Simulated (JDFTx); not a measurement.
Run report: PbO, band-structure run

- system: PbO (P4/nmm, 4 atoms in the cell)
- method: Kohn-Sham DFT of a periodic cell, PBE, spin-orbit coupling, PseudoDojo-FR-PBE-0.4-standard, no spin polarisation (JDFTx 1.7.0 (patched build))

The structure derives from an entry of the Crystallography Open Database.

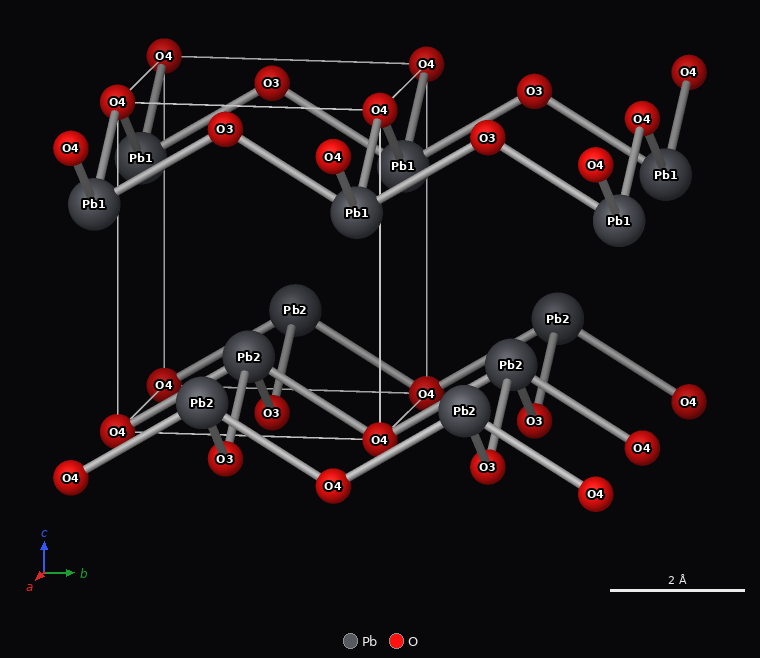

The input geometry (ball-and-stick view of the cell of the calculation, repeated 2 × 2 × 1, seen slightly off an axis; atoms are numbered from 1 in the order of the input). An atom can appear more than once, as a periodic image. Near neighbours in the periodic cell (some may lie outside the picture): Pb has 4 O at 2.33 Å; O has 4 Pb at 2.33 Å.

Summary:

```json
{"quantity": "outcome", "value": "converged"}
{"quantity": "space group (tolerance 0.01 Å)", "value": "P4/nmm (129)"}
{"quantity": "electrons treated", "value": "40"}
{"quantity": "gap on the band path", "value": "1.08 eV"}
{"quantity": "hardware", "value": "1 thread of Intel Xeon (Granite Rapids), 32 GiB of memory available, shared host"}
{"quantity": "wall time", "value": "3.5 min"}
{"quantity": "peak memory", "value": "0.85 GiB"}
```

Remarks:

The settings depart from the standard set-up of this series, which can bear on the numbers. Points of doubt noted for this run: coarse mesh.

Input file:
```
lattice \
    3.9900000000     0.0000000000     0.0000000000 \
    0.0000000000     3.9900000000     0.0000000000 \
    0.0000000000     0.0000000000     5.0100000000
latt-scale 1.889726124626 1.889726124626 1.889726124626
coords-type Lattice
ion Pb     0.5000000000     0.0000000000     0.7600000000 1
ion Pb     0.0000000000     0.5000000000     0.2400000000 1
ion O      0.5000000000     0.5000000000     0.0000000000 1
ion O      0.0000000000     0.0000000000     0.0000000000 1

ion-species pseudo/Pb.upf
ion-species pseudo/O.upf
elec-cutoff 42 336
elec-ex-corr gga-PBE
elec-smearing Fermi 0.0018374661
elec-n-bands 56
spintype spin-orbit
electronic-minimize nIterations 30 energyDiffThreshold 1e-06
davidson-band-ratio 1.3
forces-output-coords Cartesian
include path.kpoints
symmetries none
fix-electron-density run.$VAR

dump-name bands.$VAR
dump End Ecomponents EigStats BandEigs Kpoints Forces
```

File path.kpoints:
```
kpoint +0.0000000000 +0.0000000000 +0.0000000000 0.020000000000
kpoint +0.0000000000 +0.1250000000 +0.0000000000 0.020000000000
kpoint +0.0000000000 +0.2500000000 +0.0000000000 0.020000000000
kpoint +0.0000000000 +0.3750000000 +0.0000000000 0.020000000000
kpoint +0.0000000000 +0.5000000000 +0.0000000000 0.020000000000
kpoint +0.1000000000 +0.5000000000 +0.0000000000 0.020000000000
kpoint +0.2000000000 +0.5000000000 +0.0000000000 0.020000000000
kpoint +0.3000000000 +0.5000000000 +0.0000000000 0.020000000000
kpoint +0.4000000000 +0.5000000000 +0.0000000000 0.020000000000
kpoint +0.5000000000 +0.5000000000 +0.0000000000 0.020000000000
kpoint +0.4285714286 +0.4285714286 +0.0000000000 0.020000000000
kpoint +0.3571428571 +0.3571428571 +0.0000000000 0.020000000000
kpoint +0.2857142857 +0.2857142857 +0.0000000000 0.020000000000
kpoint +0.2142857143 +0.2142857143 +0.0000000000 0.020000000000
kpoint +0.1428571429 +0.1428571429 +0.0000000000 0.020000000000
kpoint +0.0714285714 +0.0714285714 +0.0000000000 0.020000000000
kpoint +0.0000000000 +0.0000000000 +0.0000000000 0.020000000000
kpoint +0.0000000000 +0.0000000000 +0.1250000000 0.020000000000
kpoint +0.0000000000 +0.0000000000 +0.2500000000 0.020000000000
kpoint +0.0000000000 +0.0000000000 +0.3750000000 0.020000000000
kpoint +0.0000000000 +0.0000000000 +0.5000000000 0.020000000000
kpoint +0.0000000000 +0.1000000000 +0.5000000000 0.020000000000
kpoint +0.0000000000 +0.2000000000 +0.5000000000 0.020000000000
kpoint +0.0000000000 +0.3000000000 +0.5000000000 0.020000000000
kpoint +0.0000000000 +0.4000000000 +0.5000000000 0.020000000000
kpoint +0.0000000000 +0.5000000000 +0.5000000000 0.020000000000
kpoint +0.1000000000 +0.5000000000 +0.5000000000 0.020000000000
kpoint +0.2000000000 +0.5000000000 +0.5000000000 0.020000000000
kpoint +0.3000000000 +0.5000000000 +0.5000000000 0.020000000000
kpoint +0.4000000000 +0.5000000000 +0.5000000000 0.020000000000
kpoint +0.5000000000 +0.5000000000 +0.5000000000 0.020000000000
kpoint +0.4375000000 +0.4375000000 +0.5000000000 0.020000000000
kpoint +0.3750000000 +0.3750000000 +0.5000000000 0.020000000000
kpoint +0.3125000000 +0.3125000000 +0.5000000000 0.020000000000
kpoint +0.2500000000 +0.2500000000 +0.5000000000 0.020000000000
kpoint +0.1875000000 +0.1875000000 +0.5000000000 0.020000000000
kpoint +0.1250000000 +0.1250000000 +0.5000000000 0.020000000000
kpoint +0.0625000000 +0.0625000000 +0.5000000000 0.020000000000
kpoint +0.0000000000 +0.0000000000 +0.5000000000 0.020000000000
kpoint +0.0000000000 +0.5000000000 +0.0000000000 0.020000000000
kpoint +0.0000000000 +0.5000000000 +0.1000000000 0.020000000000
kpoint +0.0000000000 +0.5000000000 +0.2000000000 0.020000000000
kpoint +0.0000000000 +0.5000000000 +0.3000000000 0.020000000000
kpoint +0.0000000000 +0.5000000000 +0.4000000000 0.020000000000
kpoint +0.0000000000 +0.5000000000 +0.5000000000 0.020000000000
kpoint +0.5000000000 +0.5000000000 +0.0000000000 0.020000000000
kpoint +0.5000000000 +0.5000000000 +0.1250000000 0.020000000000
kpoint +0.5000000000 +0.5000000000 +0.2500000000 0.020000000000
kpoint +0.5000000000 +0.5000000000 +0.3750000000 0.020000000000
kpoint +0.5000000000 +0.5000000000 +0.5000000000 0.020000000000
```

Command:
```bash
jdftx -c 1 -i bands.in -o bands.out
```

Log:
```
*************** JDFTx 1.7.0 (patched build) ***************

Input parsed successfully to the following command list (including defaults):
[... the input with its defaults ...]

---------- Initializing the Grid ----------
R =
[      7.54001            0            0  ]
[            0      7.54001            0  ]
[            0            0      9.46753  ]
unit cell volume = 538.245
G =
[   0.833313          0          0  ]
[          0   0.833313          0  ]
[          0          0   0.663656  ]
Minimum fftbox size, Smin = [  64  64  80  ]
Chosen fftbox size, S = [  64  64  80  ]

---------- Initializing tighter grid for wavefunction operations ----------
R =
[      7.54001            0            0  ]
[            0      7.54001            0  ]
[            0            0      9.46753  ]
unit cell volume = 538.245
G =
[   0.833313          0          0  ]
[          0   0.833313          0  ]
[          0          0   0.663656  ]
Minimum fftbox size, Smin = [  44  44  56  ]
Chosen fftbox size, S = [  48  48  56  ]

---------- Exchange Correlation functional ----------
Initalized PBE GGA exchange.
Initalized PBE GGA correlation.

---------- Setting up pseudopotentials ----------
Width of ionic core gaussian charges (only for fluid interactions / plotting) set to 0

Reading pseudopotential file 'pseudo/Pb.upf':
  'Pb' pseudopotential, 'PBE' functional
  Generated using ONCVPSP code by D. R. Hamann
  14 valence electrons, 5 orbitals, 10 projectors, 1001 radial grid points, with lMax = 2
    5D    l: 2   occupation:  6.0   eigenvalue: -0.737216
    5D    l: 2   occupation:  4.0   eigenvalue: -0.832109
    6S    l: 0   occupation:  2.0   eigenvalue: -0.440497
    6P    l: 1   occupation:  1.3   eigenvalue: -0.114600
    6P    l: 1   occupation:  0.7   eigenvalue: -0.168340
  Core radius for overlap checks: 2.32 bohrs.

Reading pseudopotential file 'pseudo/O.upf':
  'O' pseudopotential, 'PBE' functional
  Generated using ONCVPSP code by D. R. Hamann
  6 valence electrons, 3 orbitals, 8 projectors, 936 radial grid points, with lMax = 2
    2S    l: 0   occupation:  2.0   eigenvalue: -0.880547
    2P    l: 1   occupation:  2.7   eigenvalue: -0.331401
    2P    l: 1   occupation:  1.3   eigenvalue: -0.332744
  Core radius for overlap checks: 1.39 bohrs.

Initialized 2 species with 4 total atoms.

Folded 50 k-points by 1x1x1 to 50 k-points.

---------- Setting up k-points, bands, fillings ----------
No reducable k-points.
Computing the number of bands and number of electrons
Calculating initial fillings.
nElectrons:  40.000000   nBands: 56   nStates: 50

----- Setting up reduced wavefunction bases (one per k-point) -----
average nbasis = 6998.240 , ideal nbasis = 6997.583

---------- Setting up ewald sum ----------
Optimum gaussian width for ewald sums = 2.575689 bohr.
Real space sum over 1089 unit cells with max indices [  5  5  4  ]
Reciprocal space sum over 2535 terms with max indices [  6  6  7  ]

---------- Allocating electronic variables ----------
Reading n from file 'run.n' ... done
Initializing wave functions:  linear combination of atomic orbitals
Note: number of bands (56) exceeds available atomic orbitals (52)

----------- Band structure minimization -------------
Minimization will be done independently for each quantum number.

---- Minimization of quantum number:     0  [ +0.0000000 +0.0000000 +0.0000000 ]  0.020000000 ----
BandDavidson: Iter:   0  Eband: +0.144982541392854
BandDavidson: Iter:   1  Eband: +0.123702567186324  dEband: -2.127997e-02
BandDavidson: Iter:   2  Eband: +0.113055435924459  dEband: -1.064713e-02
BandDavidson: Iter:   3  Eband: +0.109569391151218  dEband: -3.486045e-03
[... 678 lines of inner loops ...]
BandDavidson: Iter:   8  Eband: +0.108569312837549  dEband: -1.712434e-06
BandDavidson: Iter:   9  Eband: +0.108568659629550  dEband: -6.532080e-07
BandDavidson: Converged (dEband<1.000000e-06)
	FillingsUpdate:  mu: +0.342801201  nElectrons: 40.000000

Dumping 'bands.eigStats' ...
	eMin: -0.347990 at state 16 ( [ +0.000000 +0.000000 +0.000000 ] spin 0 )
	HOMO: +0.322867 at state 15 ( [ +0.071429 +0.071429 +0.000000 ] spin 0 )
	mu  : +0.342801
	LUMO: +0.362705 at state 9 ( [ +0.500000 +0.500000 +0.000000 ] spin 0 )
	eMax: +0.744897 at state 33 ( [ +0.312500 +0.312500 +0.500000 ] spin 0 )
	HOMO-LUMO gap: +0.039838
	Optical gap  : +0.075986 at state 45 ( [ +0.500000 +0.500000 +0.000000 ] spin 0 )
Done!
```
